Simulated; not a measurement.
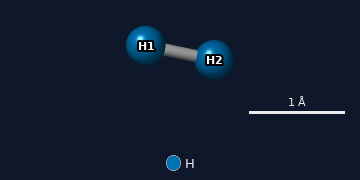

**Figure 1.** The structure as given in the input (ball-and-stick view, seen at an oblique angle; atoms are numbered from 1 in the order of the input). Bond lengths as drawn: H–H 0.75 Å.

**Geometry relaxation, with input and output: H2**

- system: H2
- method: RKS PBE0-D4/def2-TZVP

Figures and captions count atoms from 1; the log counts them from 0 in places.

### Input
```yaml
crystal:
  periodic: [false, false, false]
  atoms:
    - {symbol: H, position_ang: [2.666713, -0.375542, -1.781112]}
    - {symbol: H, position_ang: [2.848710, 0.006608, -1.166625]}
basis:
  gaussian: {orbitals: def2-TZVP}
hamiltonian: {xc: pbe0, dispersion: d4}
relax: {f_tol: 0.005, max_steps: 200}
```

Launch command:
```bash
dft run in.yaml --threads 8 --pin off --events-out ev --progress --plain --max-ram 19148MiB
```

### Log
```
Functional definition: PBE0
  name "PBE0"
  cite "Adamo & Barone, J. Chem. Phys. 110, 6158 (1999) doi:10.1063/1.478522"
  cite "Perdew, Burke & Ernzerhof, Phys. Rev. Lett. 77, 3865 (1996) doi:10.1103/PhysRevLett.77.3865"
  parent pbe
  parameter a = 0.25
  parameter kappa = 0.804
  parameter beta = 0.06672455060314922
  exchange = (1 - a)*pbe_x(kappa = kappa, mu = beta*pi^2/3) + a*exact_x
  correlation = pbe_c(beta = beta)
88 factors; their error is unknown
mean field evaluation 1: about -31.7043 eV, gradient 5.1e0 eV
mean field evaluation 2: about -31.7889 eV, gradient 7.4e-1 eV
mean field evaluation 4: about -31.7886 eV, gradient 6.0e-2 eV
mean field evaluation 8: about -31.7887 eV, gradient 1.8e-5 eV
mean field -31.78865271 eV, -1.1682114399 hartree, gradient 1.8e-5 eV, S^2 0.000000; 0 other end points of the search recorded, 0 dependent functions left out
the calculation of the forces begins
reference -31.78866857 eV, -1.1682120229 hartree; 1, 1 occupied and 11, 11 virtual orbitals, 88 factors
relax step   1: F+E_penalty+E_count = -31.79025926 eV  Δ(F+E_penalty+E_count) = +0.000e0 eV  max|allowed force component| = 1.309e-3 eV/Å  Δτ_max = 0.0000 Å  (15 SCF iters, accepted)
Total energy: -31.79027513 eV, -1.1682710627 hartree
Atom 0 at     2.666713    -0.375542    -1.781112 Å, force     0.000388     0.000814     0.001309 eV/Å
Atom 1 at     2.848710     0.006608    -1.166625 Å, force    -0.000388    -0.000814    -0.001309 eV/Å
Dipole moment:     0.000000    -0.000000     0.000000 e Å
```

### Key numbers

```tsv
quantity	value
outcome	converged
total energy	−31.7903 eV
mean-field energy	−31.7887 eV
dispersion energy	−0.0016 eV
SCF solution under orbital rotations	stable
largest force (length of the vector)	0.002 eV/Å
dipole moment	0.00 D
hardware	8 threads of Arm Neoverse V1, 23 GiB of memory available, shared host
peak memory	0.64 GiB
```

### Notes

The input already met the tolerances, so nothing moved. 

Timing: the PBE0-D4/def2-TZVP relaxation behind this (2 atoms in its input) needed 0.1 s of wall time on 8 threads of Arm Neoverse V1. The machine was shared with other jobs. The program was a development build.
